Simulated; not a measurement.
## Energy of NbMoW along a strain of the cell

System: NbMoW (3 atoms in the cell).
Method: Kohn-Sham DFT of a periodic cell, PBEsol, built-in PAW, no spin polarisation.

The 6 runs differ only in the geometry, by a strain of the cell at fixed fractional positions. Against run 4, the strain is εxy = η. The structure derives from a Materials Project entry.

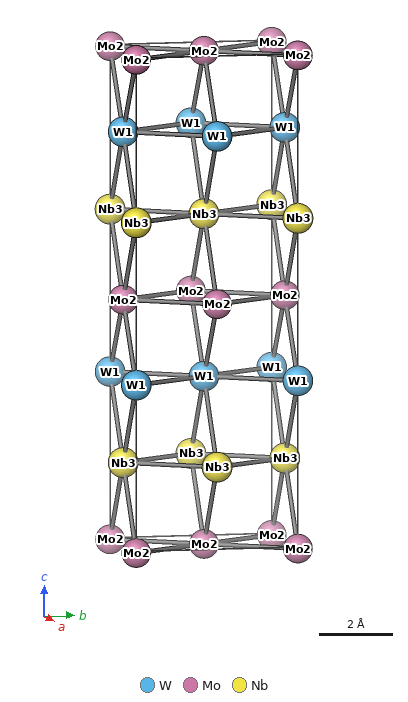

Figure 1. The structure of run 4 (ball-and-stick view of the cell 4 times as large as that of the calculation, set on its symmetry axes, seen slightly off an axis; atoms are numbered from 1 in the order of the input). An atom can appear more than once, as a periodic image.

## Input of run 4
```yaml
crystal:
  lattice:
    - [0.0, 2.27316204, 6.80817098]
    - [1.60428321, 0.0, 6.80817098]
    - [1.60428321, 2.27316204, 0.0]
  atoms:
    - { symbol: W, position: [0.66307042, 0.66307042, 0.33692958] }
    - { symbol: Mo, position: [0.00325105, 0.00325105, 0.99674895] }
    - { symbol: Nb, position: [0.33367754, 0.33367754, 0.66632246] }
hamiltonian:
  xc: pbesol
  pseudopotentials: { kind: paw }
kpoints:
  mp_grid: { grid: [9, 9, 9] }
scf:
  occupations: { method: fermi_dirac, width: 0.05 }
output:
  forces: true
  stress: true
  eigenvalues: true
```

Command:
```bash
dft run input.yaml --threads 2 --pin off --max-ram 5632MiB --backend cpu --events-out ev --progress --plain --runs-dir out
```

Run 3 differs from it as follows:
```diff
-    - [0.0, 2.27316204, 6.80817098]
-    - [1.60428321, 0.0, 6.80817098]
-    - [1.60428321, 2.27316204, 0.0]
+    - [-0.0113658102, 2.27316204, 6.80817098]
+    - [1.60428321, -0.008021416, 6.80817098]
+    - [1.5929173998, 2.265140624, 0.0]
```

## Results, with one run withheld

| run | strain parameter η (%) | free energy per atom, from the lowest run given (meV) | pressure (GPa) |
| --- | --- | --- | --- |
| 1 | −2.0000 | 4.62 | −6.63 |
| 2 | −1.0000 | 1.04 | −6.86 |
| 3 | −0.5000 | ? | ? |
| 4 | 0.0000 | 0.00 | −6.94 |
| 5 | 1.0000 | 1.04 | −6.86 |
| 6 | 2.0000 | 4.62 | −6.63 |

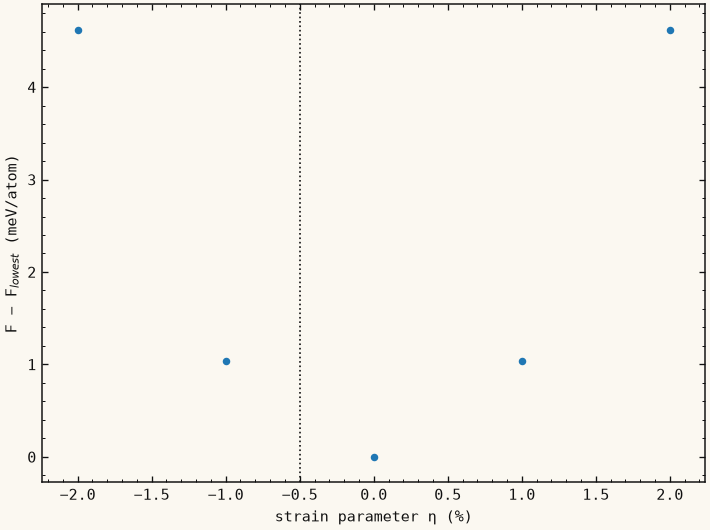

Figure 2. Free energy per atom of the runs given; the dotted line marks run 3.

What should run 3 give?

A cubic polynomial in the coordinate, fitted to the 5 runs given, misses them by at most 0.08 meV per atom. With x = η − 0.0000, it reads F = −0.078857 + 3.8911e-15 x + 1.1714 x² − 8.2379e-16 x³ (meV per atom). At run 3 it gives 0.21 meV per atom, and the run itself gives 0.25. The fit has its minimum at η = 0.0000 %.

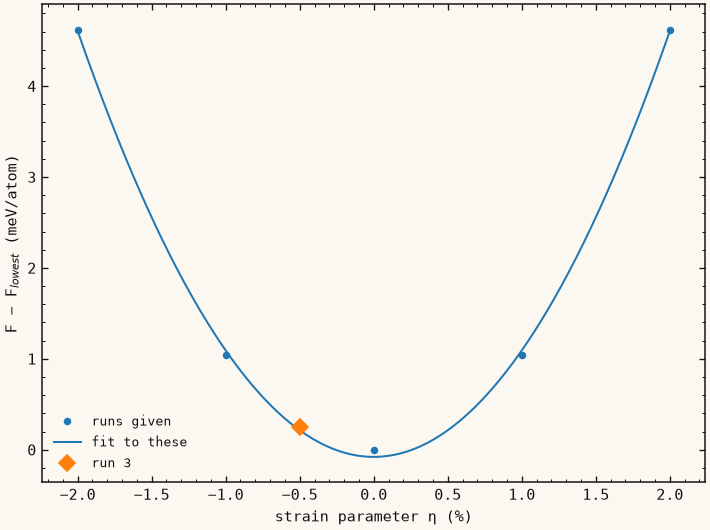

Figure 3. The fit and the withheld run.

## Output, shortened to warnings, some set-up lines, iterations and results (run 3)
```
Basis set: ecut = 420 eV, 965 PW (Γ), FFT grids on a1−a2, a2, a3, exchange–correlation on 40×96×40 points (8 copies of the dense FFT grid, shifted against one another)
Symmetry: 2 space group operations
k-points: 205 of 729 (time reversal used)
Initial density: superposition of atomic densities (neutral atoms: chi_scale 0, normalization atom), corrected by the library's trained network
[...]
SCF iter   1: F=—  HF=-19649.636283 eV  |F-HF|=—  |Δ(HF+E_count)|=         —  Δρ=7.30e-3  dr2=9.01e-2  ethr=1.77e-3  ⟨swp⟩=5.2  Hψ=21262  notcnv=0
SCF iter   2: F=—  HF=-19649.630188 eV  |F-HF|=—  |Δ(HF+E_count)|=   6.09e-3  Δρ=3.52e-3  dr2=2.26e-2  ethr=2.20e-4  ⟨swp⟩=1.2  Hψ=6806  notcnv=0
SCF iter   3: F=—  HF=-19649.628212 eV  |F-HF|=—  |Δ(HF+E_count)|=   1.98e-3  Δρ=4.52e-4  dr2=2.45e-4  ethr=5.51e-5  ⟨swp⟩=1.4  Hψ=5267  notcnv=0
SCF iter   4: F=—  HF=-19649.628149 eV  |F-HF|=—  |Δ(HF+E_count)|=   6.35e-5  Δρ=8.88e-5  dr2=1.85e-5  ethr=5.97e-7  ⟨swp⟩=2.4  Hψ=7408  notcnv=0
SCF iter   5: F=—  HF=-19649.628150 eV  |F-HF|=—  |Δ(HF+E_count)|=   1.43e-6  Δρ=2.62e-5  dr2=5.87e-7  ethr=4.50e-8  ⟨swp⟩=2.2  Hψ=6313  notcnv=0  defer=1
SCF iter   6: F=-19649.628150 eV  HF=-19649.628150 eV  |F-HF|=6.27e-9  |Δ(HF+E_count)|=   8.22e-8  Δρ=4.04e-6  dr2=9.87e-9  ethr=2.44e-10  ⟨swp⟩=5.6  Hψ=19976  notcnv=0
SCF 1 converged in 6 iterations: F = -19649.628150 eV  dr2 = 9.87e-9
SCF converged after 6 iterations
Free energy (F): -19649.628150 eV
Harris-Foulkes:  -19649.628150 eV  (|F-HF|=6.27e-9)
Internal energy: -19649.612177 eV  (E = F + TS)
E sigma→0 (E₀):  -19649.620164 eV
Entropy (-TS):   -0.015973 eV (-5.324 meV/atom)
Fermi energy:    19.932096 eV
--- Per-component energies (eV) ---
  E_band       = -218.332563
  E_kinetic    = 1284.708650
  E_local      = -2129.877192  (includes V_loc(G=0)·N_el)
  E_nonlocal   = 269.052772
  E_hartree    = 708.896841
  E_xc         = -621.737505
  E_vxc        = -679.154020  (∫ρ·V_xc dr)
  E_paw        = -14597.405229  (= ΣΔE_a)
  E_vpaw       = -380.855658  (= ΣTr[D̂ρ^β])
  E_aug_tail   = -0.000022  (compensation charges beyond the density's cutoff)
  E_ewald      = -4563.870293
  E_core_change = 0.619800  (= ΣΔE_core)
  E_smearing   = -0.015973  (= −TS)
  E_closure    = 0.000000  (closes the sum)
  Σ components = -19649.628150   (vs F -19649.628150, Δ=0.00e0)
--- Forces (eV/Å), atoms counted from 1 ---
  atom   1  W      0.00000000    -0.00000000     0.11846984
  atom   2  Mo    -0.00000000     0.00000000    -0.10860523
  atom   3  Nb     0.00000000    -0.00000000    -0.00982574
  max |Σ_I F_I| component: 3.89e-5 eV/Å
--- Stress (GPa, compression-positive) ---
       -7.793850       0.524830      -0.000000
        0.524830      -5.494354       0.000000
       -0.000000       0.000000      -7.459077
  P = ⅓ Tr σ = -6.9158 GPa (-69.158 kbar)
```

Notes: Spin–orbit coupling is left out, which matters for W.

Run times: 6 timed runs behind this (PBEsol single point; inputs of 3 atoms) needed 2.2 to 3.5 s of wall time each (median 3.4 s), on 2 threads of AMD EPYC 9R45 (Zen 5). The hosts were shared, and the program was a development build.
